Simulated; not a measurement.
# Capture of a hole: V_Sr in SrMgF₄

A Sr vacancy (V_Sr) in SrMgF₄ (Cmc2₁), in a supercell of 48 atoms. It takes up a hole and goes from charge −2 to −1, without light: the energy goes into the lattice (PBEsol curves).

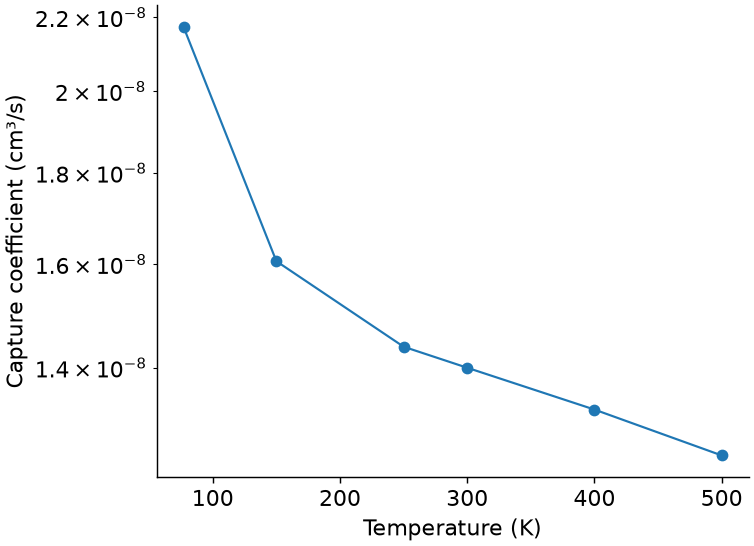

At 300 K the coefficient is 1.4 × 10⁻⁸ cm³/s. With 1 × 10¹⁷ such defects per cm³ a free hole would last about 7.1 × 10⁻¹⁰ s if nothing else caught it; capture with light isn't counted. From 77 to 500 K it changes by a factor of 1.7, downwards. The rate allows for one effective coordinate of the defect and for a long-range polar vibration of the host, which can carry much of it. In PBEsol each capture sets 0.54 eV free, which goes into vibrations; as the gap is too small there, the true figure may well be larger. Such rates depend exponentially on the curves, so errors of a power of ten or more are common, and a semilocal functional misplaces the level. Whether SrMgF₄ takes this structure at room conditions isn't tested here.

Unless a measurement is named, the values are calculated.

Wall times in the study that this comes from, which may hold more runs than are used here, all on 4 threads of Intel Xeon 6975P-C (Granite Rapids), shared host:

| run | level | formula | atoms | charge | k-mesh | cutoff | runs | wall time |
| --- | --- | --- | --- | --- | --- | --- | --- | --- |
| relaxation of atoms | PBEsol | Sr7Mg8F32 | 47 | -2 to 0 | 1×1×1 | 420 eV | 2 | 19 to 44 s each |
| relaxation of atoms | PBEsol, spin-polarised | Sr7Mg8F32 | 47 | -1 to 0 | 1×1×1 | 420 eV | 2 | 60 s to 2.1 min each |
| relaxation of atoms | PBEsol | SrMgF4 | 24 | 0 | 2×1×1 | 420 eV | 1 | 2.7 s |
| SCF, from a saved state | PBEsol | Sr7Mg8F32 | 47 | -2 to 0 | 1×1×1 | 420 eV | 12 | 1.5 to 6.7 s each |
| SCF and fields at the nuclei, from a saved state | PBEsol, spin-polarised | Sr7Mg8F32 | 47 | -1 to 0 | 1×1×1 | 420 eV | 2 | 6.3 to 6.7 s each |
| SCF | PBEsol | SrMgF4 | 24 | 0 | 2×1×1 | 420 eV | 1 | 1.2 s |
| SCF and bands | PBEsol | SrMgF4 | 12 | 0 | 7×7×5 | 420 eV | 2 | 20 to 41 s each |
| SCF, from a saved state | PBEsol, spin-polarised | Sr7Mg8F32 | 47 | -1 | 1×1×1 | 420 eV to 820 eV | 12 | 2.2 to 22 s each |
| SCF | PBEsol, spin-polarised | Sr7Mg8F32 | 47 | -1 | 1×1×1 | 820 eV | 1 | 28 s |
| SCF and states at listed k-points, from a saved state | PBEsol | SrMgF4 | 12 | 0 | 7×7×5 | 420 eV | 1 | 4.5 s |
| DFPT phonons | PBEsol | SrMgF4 | 12 | 0 | 6×6×4 | 420 eV | 1 | 6.8 min |
| capture-carriers (post-processing) | PBEsol | Sr7Mg8F32 | 47 | -1 | – | – | 1 | 0.79 s |

Each time is that of one step. Some steps read the files of earlier runs, which need not all be listed here.
